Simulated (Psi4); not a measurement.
**C2H5F (SMILES CCF): B3LYP/6-31G(d) (Cartesian functions)**

Aim: the energy change on altering one bond length of C2H5F at B3LYP/6-31G* (Cartesian functions), from 2 runs. 

The calculation is run with Psi4 1.11.

**What was measured.**

From NIST CCCBDB, for the gas: dipole moment 1.96 D.

The runs below are set against these values where they give the same quantity.

**1. The system as given**

C2H5F has 8 atoms, charge 0, and is taken as a singlet. As SMILES, `CCF`. The coordinates come from a PBE0-D4/def2-TZVP relaxation.

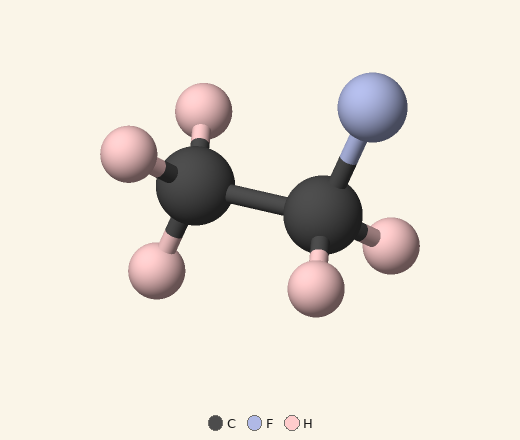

Viewed from a chosen angle; carbon dark grey, fluorine light blue, hydrogen pink.

**2. Energy and gradient at B3LYP/6-31G(d) (Cartesian functions)**

Contents of input.json:

```json
{
 "schema_name": "qcschema_input",
 "schema_version": 1,
 "molecule": {
  "schema_name": "qcschema_molecule",
  "schema_version": 2,
  "symbols": ["C", "C", "F", "H", "H", "H", "H", "H"],
  "geometry": [-0.81579477, 1.07128574, -0.50002153, 0.71507237, -1.13213492, 0.43558187, 3.14318146, -0.35224495, 1.03273533, -2.72857555, 0.44862098, -0.96867361, 0.03514891, 1.88689154, -2.1928382, -0.94542998, 2.53790219, 0.94448512, 0.87683292, -2.61065664, -1.0011769, -0.10639158, -1.95775627, 2.14446121],
  "molecular_charge": 0,
  "molecular_multiplicity": 1,
  "fix_symmetry": "c1",
  "fix_com": true,
  "fix_orientation": true
 },
 "driver": "gradient",
 "model": {
  "method": "b3lyp",
  "basis": "6-31G*"
 },
 "keywords": {
  "puream": false,
  "e_convergence": 1e-09,
  "d_convergence": 1e-08,
  "scf_type": "pk",
  "dft_radial_points": 99,
  "dft_spherical_points": 590,
  "scf_properties": ["MULLIKEN_CHARGES", "QUADRUPOLE", "WIBERG_LOWDIN_INDICES"]
 }
}
```

On the command line:

```bash
$ psi4 --qcschema input.json -n 1 --memory 1600MB
```

stdout:

```text
Psi4 1.11 release

gradient() will perform analytic gradient computation.

   => Loading Basis Set <=

    Name: 6-31G*
    Role: ORBITAL
    Keyword: BASIS

         ---------------------------------------------------------
                                   SCF
                              RKS Reference
                        1 Threads,   1525 MiB Core
         ---------------------------------------------------------

  ==> Geometry <==

    Molecular point group: c1
    Full point group: C1

    Geometry (in Bohr), charge = 0, multiplicity = 1:

       Center              X                  Y                   Z               Mass
    ------------   -----------------  -----------------  -----------------  -----------------
         C           -0.815794770000     1.071285740000    -0.500021530000    12.000000000000
         C            0.715072370000    -1.132134920000     0.435581870000    12.000000000000
         F            3.143181460000    -0.352244950000     1.032735330000    18.998403162730
         H           -2.728575550000     0.448620980000    -0.968673610000     1.007825032230
         H            0.035148910000     1.886891540000    -2.192838200000     1.007825032230
         H           -0.945429980000     2.537902190000     0.944485120000     1.007825032230
         H            0.876832920000    -2.610656640000    -1.001176900000     1.007825032230
         H           -0.106391580000    -1.957756270000     2.144461210000     1.007825032230

  Running in c1 symmetry.

  Rotational constants: A =      1.17082  B =      0.23034  C =      0.20755 [cm^-1]
  Rotational constants: A =  35100.21331  B =   6905.36855  C =   6222.19092 [MHz]
  Nuclear repulsion =   79.415969169576840

  Charge       = 0
  Multiplicity = 1
  Electrons    = 26
  Nalpha       = 13
  Nbeta        = 13

  ==> Algorithm <==

  SCF Algorithm Type is PK.
  DIIS enabled.
  MOM disabled.
  Fractional occupation disabled.
  Guess Type is SAD.
  Energy threshold   = 1.00e-09
  Density threshold  = 1.00e-08
  Integral threshold = 1.00e-12

  ==> Primary Basis <==

  Basis Set: 6-31G*
    Blend: 6-31G*
    Number of shells: 28
    Number of basis functions: 55
    Number of Cartesian functions: 55
    Spherical Harmonics?: false
    Max angular momentum: 2

  ==> DFT Potential <==

   => LibXC <=

    Version 7.1.2

   => Composite Functional: B3LYP <=

    B3LYP Hyb-GGA Exchange-Correlation Functional

    Deriv               =              1
    GGA                 =           TRUE
    Meta                =          FALSE

    Exchange Hybrid     =           TRUE
    MP2 Hybrid          =          FALSE

   => Exchange Functionals <=

    0.0800   Slater exchange
    0.7200         Becke 88

   => Exact (HF) Exchange <=

    0.2000               HF

   => Correlation Functionals <=

    0.1900   Vosko, Wilk & Nusair (VWN5_RPA)
    0.8100   Lee, Yang & Parr

   => LibXC Density Thresholds  <==

    XC_HYB_GGA_XC_B3LYP:  1.00E-15

   => Molecular Quadrature <=

    Radial Scheme          =       TREUTLER
    Pruning Scheme         =           NONE
    Nuclear Scheme         =       TREUTLER

    Blocking Scheme        =         OCTREE
    BS radius alpha        =              1
    Pruning alpha          =              1
    Radial Points          =             99
    Spherical Points       =            590
    Total Points           =         441983
    Total Blocks           =           3156
    Max Points             =            256
    Max Functions          =             55
    Weights Tolerance      =       1.00E-15

  ==> Integral Setup <==

  Using in-core PK algorithm.
   Calculation information:
      Number of atoms:                   8
      Number of AO shells:              28
      Number of primitives:             65
      Number of atomic orbitals:        55
      Number of basis functions:        55

      Integral cutoff                 1.00e-12
      Number of threads:                 1

  Performing in-core PK
  Using 2373140 doubles for integral storage.
  We computed 81846 shell quartets total.
  Whereas there are 82621 unique shell quartets.

  ==> DiskJK: Disk-Based J/K Matrices <==

    J tasked:                  Yes
    K tasked:                  Yes
    wK tasked:                  No
    Memory [MiB]:              486
    Schwarz Cutoff:          1E-12

  Cached 100.0% of DFT collocation blocks in 0.643 [GiB].

  Minimum eigenvalue in the overlap matrix is 5.0701638443E-03.
  Reciprocal condition number of the overlap matrix is 7.7769957912E-04.
    Using symmetric orthogonalization.

  ==> Pre-Iterations <==

  SCF Guess: Superposition of Atomic Densities via on-the-fly atomic UHF (no occupation information).

   -------------------------
    Irrep   Nso     Nmo
   -------------------------
     A         55      55
   -------------------------
    Total      55      55
   -------------------------

  ==> Iterations <==

                        Total Energy        Delta E     RMS |[F,P]|

   @RKS iter SAD:  -178.55444440040461   -1.78554e+02   0.00000e+00
   @RKS iter   1:  -178.87880245909759   -3.24358e-01   1.08404e-02 DIIS/ADIIS
   @RKS iter   2:  -178.84868956518784    3.01129e-02   1.14757e-02 DIIS/ADIIS
   @RKS iter   3:  -179.05590875550195   -2.07219e-01   5.00279e-04 DIIS/ADIIS
   @RKS iter   4:  -179.05612882762662   -2.20072e-04   2.86461e-04 DIIS/ADIIS
   @RKS iter   5:  -179.05619923919795   -7.04116e-05   8.87141e-05 DIIS
   @RKS iter   6:  -179.05620699498277   -7.75578e-06   8.82415e-06 DIIS
   @RKS iter   7:  -179.05620709409791   -9.91151e-08   3.21397e-06 DIIS
   @RKS iter   8:  -179.05620710813807   -1.40402e-08   6.64399e-07 DIIS
   @RKS iter   9:  -179.05620710881053   -6.72458e-10   3.66298e-08 DIIS
   @RKS iter  10:  -179.05620710881280   -2.27374e-12   4.94216e-09 DIIS
  Energy and wave function converged.

  ==> Post-Iterations <==

   Electrons on quadrature grid:
      Ntotal   =   26.0000000578 ; deviation = 5.785e-08

    Orbital Energies [Eh]
    ---------------------

    Doubly Occupied:

       1A    -24.660372     2A    -10.253732     3A    -10.182162
       4A     -1.169767     5A     -0.762091     6A     -0.624942
       7A     -0.489564     8A     -0.485537     9A     -0.441197
      10A     -0.391204    11A     -0.390109    12A     -0.325923
      13A     -0.320735

    Virtual:

      14A      0.102391    15A      0.128105    16A      0.147537
      17A      0.156826    18A      0.179323    19A      0.190324
      20A      0.241034    21A      0.509412    22A      0.542179
      23A      0.547454    24A      0.590187    25A      0.644447
      26A      0.670686    27A      0.834801    28A      0.845361
      29A      0.892394    30A      0.907190    31A      0.937786
      32A      0.982605    33A      1.147755    34A      1.293510
      35A      1.294814    36A      1.391431    37A      1.466184
      38A      1.482873    39A      1.788342    40A      1.820932
      41A      1.838318    42A      1.913070    43A      1.945995
      44A      1.995579    45A      2.124131    46A      2.188621
      47A      2.233781    48A      2.356027    49A      2.445531
      50A      2.479264    51A      2.663362    52A      3.008032
      53A      4.097907    54A      4.200306    55A      4.394471

    Final Occupation by Irrep:
              A
    DOCC [    13 ]
    NA   [    13 ]
    NB   [    13 ]

  @RKS Final Energy:  -179.05620710881280

   => Energetics <=

    Nuclear Repulsion Energy =             79.4159691695768402
    One-Electron Energy =                -402.4727484995514146
    Two-Electron Energy =                 162.7684996306906839
    DFT Exchange-Correlation Energy =     -18.7679274095289053
    Empirical Dispersion Energy =           0.0000000000000000
    VV10 Nonlocal Energy =                  0.0000000000000000
    Total Energy =                       -179.0562071088127993

Computation Completed

Properties will be evaluated at   0.000000,   0.000000,   0.000000 [a0]

Properties computed using the SCF density matrix

 Multipole Moments:

 ------------------------------------------------------------------------------------
     Multipole            Electronic (a.u.)      Nuclear  (a.u.)        Total (a.u.)
 ------------------------------------------------------------------------------------

 L = 1.  Multiply by 2.5417464519 to convert [e a0] to [Debye]
 Dipole X            :        -25.4502033           24.8158835           -0.6343199
 Dipole Y            :          3.1030939           -3.2302978           -0.1272040
 Dipole Z            :         -8.0061124            7.8342376           -0.1718747
 Magnitude           :                                                    0.6693904

 L = 2.  Multiply by 1.3450342976 to convert [e a0^2] to [Debye ang]
 Quadrupole XX       :       -121.1594962          105.0977578          -16.0617384
 Quadrupole XY       :         25.8408683          -25.7035782            0.1372901
 Quadrupole XZ       :        -34.9568960           34.0980572           -0.8588388
 Quadrupole YY       :        -49.8512599           36.5438899          -13.3073699
 Quadrupole YZ       :         13.2419016          -13.2066101            0.0352916
 Quadrupole ZZ       :        -38.1083547           24.4773881          -13.6309666
 Traceless XX        :        -51.4531260           49.7247459           -1.7283801
 Traceless YY        :         19.8551104          -18.8291220            1.0259884
 Traceless ZZ        :         31.5980156          -30.8956239            0.7023917

 ------------------------------------------------------------------------------------
  Mulliken Charges: (a.u.)
   Center  Symbol    Alpha    Beta     Spin     Total
       1     C     3.23569  3.23569  0.00000 -0.47139
       2     C     2.97012  2.97012  0.00000  0.05977
       3     F     4.65905  4.65905  0.00000 -0.31811
       4     H     0.42723  0.42723  0.00000  0.14555
       5     H     0.41877  0.41877  0.00000  0.16246
       6     H     0.41876  0.41876  0.00000  0.16248
       7     H     0.43519  0.43519  0.00000  0.12963
       8     H     0.43519  0.43519  0.00000  0.12961

   Total alpha = 13.00000, Total beta = 13.00000, Total charge = -0.00000

  Wiberg Bond Indices using Orthogonal Lowdin Orbitals:

  Irrep: 1 Size: 8 x 8

                 1                   2                   3                   4                   5

    1     0.00000000000000     1.12754230169064     0.06207450255786     0.93495853493410     0.94340708877920
    2     1.12754230169064     0.00000000000000     1.08986246673081     0.02838690834207     0.01866774459781
    3     0.06207450255786     1.08986246673081     0.00000000000000     0.01636253373921     0.00375929507468
    4     0.93495853493410     0.02838690834207     0.01636253373921     0.00000000000000     0.00578729608791
    5     0.94340708877920     0.01866774459781     0.00375929507468     0.00578729608791     0.00000000000000
    6     0.94323076058804     0.01894476538034     0.00373734148221     0.00573296953238     0.00621149213644
    7     0.01860636037084     0.92542238235658     0.03147762970532     0.00102798428750     0.00236617915387
    8     0.01840951726325     0.92507352520932     0.03222189150105     0.00103663963735     0.01444324814542

                 6                   7                   8

    1     0.94323076058804     0.01860636037084     0.01840951726325
    2     0.01894476538034     0.92542238235658     0.92507352520932
    3     0.00373734148221     0.03147762970532     0.03222189150105
    4     0.00573296953238     0.00102798428750     0.00103663963735
    5     0.00621149213644     0.00236617915387     0.01444324814542
    6     0.00000000000000     0.01448329066815     0.00235645611075
    7     0.01448329066815     0.00000000000000     0.00754030302898
    8     0.00235645611075     0.00754030302898     0.00000000000000

  Atomic Valences:

 #  #
 Irrep: 1
      1:    4.048229066183927
      2:    4.133900094307556
      3:    1.239495660791136
      4:    0.993292866560511
      5:    0.994642343975327
      6:    0.994697075898303
      7:    1.000924129571231
      8:    1.001081580896123

	total time  =          7 seconds =       0.12 minutes

         ------------------------------------------------------------
                                   SCF GRAD
         ------------------------------------------------------------

  ==> Geometry <==

    Molecular point group: c1
    Full point group: C1

    Geometry (in Bohr), charge = 0, multiplicity = 1:

       Center              X                  Y                   Z               Mass
    ------------   -----------------  -----------------  -----------------  -----------------
         C           -0.815794770000     1.071285740000    -0.500021530000    12.000000000000
         C            0.715072370000    -1.132134920000     0.435581870000    12.000000000000
         F            3.143181460000    -0.352244950000     1.032735330000    18.998403162730
         H           -2.728575550000     0.448620980000    -0.968673610000     1.007825032230
         H            0.035148910000     1.886891540000    -2.192838200000     1.007825032230
         H           -0.945429980000     2.537902190000     0.944485120000     1.007825032230
         H            0.876832920000    -2.610656640000    -1.001176900000     1.007825032230
         H           -0.106391580000    -1.957756270000     2.144461210000     1.007825032230

  Nuclear repulsion =   79.415969169576840

  ==> Basis Set <==

  Basis Set: 6-31G*
    Blend: 6-31G*
    Number of shells: 28
    Number of basis functions: 55
    Number of Cartesian functions: 55
    Spherical Harmonics?: false
    Max angular momentum: 2

  ==> DirectJKGrad: Integral-Direct SCF Gradients <==

    Gradient:                    1
    J tasked:                  Yes
    K tasked:                  Yes
    wK tasked:                  No
    Integrals threads:           1
    Schwarz Cutoff:          1E-12

  ==> DFT Potential <==

   => LibXC <=

    Version 7.1.2

   => Composite Functional: B3LYP <=

    B3LYP Hyb-GGA Exchange-Correlation Functional

    Deriv               =              1
    GGA                 =           TRUE
    Meta                =          FALSE

    Exchange Hybrid     =           TRUE
    MP2 Hybrid          =          FALSE

   => Exchange Functionals <=

    0.0800   Slater exchange
    0.7200         Becke 88

   => Exact (HF) Exchange <=

    0.2000               HF

   => Correlation Functionals <=

    0.1900   Vosko, Wilk & Nusair (VWN5_RPA)
    0.8100   Lee, Yang & Parr

   => LibXC Density Thresholds  <==

    XC_HYB_GGA_XC_B3LYP:  1.00E-15

   => Molecular Quadrature <=

    Radial Scheme          =       TREUTLER
    Pruning Scheme         =           NONE
    Nuclear Scheme         =       TREUTLER

    Blocking Scheme        =         OCTREE
    BS radius alpha        =              1
    Pruning alpha          =              1
    Radial Points          =             99
    Spherical Points       =            590
    Total Points           =         441983
    Total Blocks           =           3156
    Max Points             =            256
    Max Functions          =             55
    Weights Tolerance      =       1.00E-15

  -Total Gradient:
     Atom            X                  Y                   Z
    ------   -----------------  -----------------  -----------------
       1        0.003384452761    -0.002060225615     0.001542196511
       2       -0.002181955697     0.004630138540    -0.001683224393
       3       -0.006310817541    -0.003007080656    -0.001342782481
       4        0.002384495906    -0.000114255644     0.000768322108
       5       -0.000977064491    -0.001149961180     0.001618984107
       6       -0.000053610505    -0.001791064091    -0.001373199021
       7        0.001487690876     0.002017097888     0.001505470463
       8        0.002277385431     0.001489423075    -0.001035376115

	total time  =          1 seconds =       0.02 minutes

    Psi4 run time: 0:00:08.68
```

The result, in JSON:

```text
{
 "driver": "gradient",
 "model": {
  "method": "b3lyp",
  "basis": "6-31G*"
 },
 "success": true,
 "return_result": [0.003384452761491093, -0.0020602256153776644, 0.0015421965109474575, -0.002181955697212551, 0.004630138540160268, -0.001683224393052584, -0.006310817541285901, -0.0030070806560389754, -0.0013427824809927255, 0.002384495905967593, -0.00011425564408691635, 0.0007683221078255281, -0.0009770644909003895, -0.0011499611797630704, 0.0016189841067772714, -5.3610505180825066e-05, -0.0017910640907107533, -0.0013731990206951872, 0.0014876908756391478, 0.0020170978881568213, 0.0015054704630471372, 0.002277385431142101, 0.0014894230745360337, -0.0010353761146322527],
 "properties": {
  "calcinfo_nbasis": 55,
  "calcinfo_nmo": 55,
  "calcinfo_nalpha": 13,
  "calcinfo_nbeta": 13,
  "calcinfo_natom": 8,
  "nuclear_repulsion_energy": 79.41596916957684,
  "return_energy": -179.0562071088128,
  "return_gradient": [0.003384452761491093, -0.0020602256153776644, 0.0015421965109474575, -0.002181955697212551, 0.004630138540160268, -0.001683224393052584, -0.006310817541285901, -0.0030070806560389754, -0.0013427824809927255, 0.002384495905967593, -0.00011425564408691635, 0.0007683221078255281, -0.0009770644909003895, -0.0011499611797630704, 0.0016189841067772714, -5.3610505180825066e-05, -0.0017910640907107533, -0.0013731990206951872, 0.0014876908756391478, 0.0020170978881568213, 0.0015054704630471372, 0.002277385431142101, 0.0014894230745360337, -0.0010353761146322527],
  "scf_one_electron_energy": -402.4727484995514,
  "scf_two_electron_energy": 162.76849963069068,
  "scf_xc_energy": -18.767927409528905,
  "scf_dipole_moment": [-0.6343198812459683, -0.12720396385657073, -0.17187473516118423],
  "scf_total_energy": -179.0562071088128,
  "scf_total_gradient": [0.003384452761491093, -0.0020602256153776644, 0.0015421965109474575, -0.002181955697212551, 0.004630138540160268, -0.001683224393052584, -0.006310817541285901, -0.0030070806560389754, -0.0013427824809927255, 0.002384495905967593, -0.00011425564408691635, 0.0007683221078255281, -0.0009770644909003895, -0.0011499611797630704, 0.0016189841067772714, -5.3610505180825066e-05, -0.0017910640907107533, -0.0013731990206951872, 0.0014876908756391478, 0.0020170978881568213, 0.0015054704630471372, 0.002277385431142101, 0.0014894230745360337, -0.0010353761146322527],
  "scf_iterations": 10
 }
}
```

Run time: 9.6 s. Hardware: 1 thread of Intel Xeon 6975P-C (Granite Rapids), shared host; peak memory 0.92 GiB.

(Part 1 of 2 ends here.)
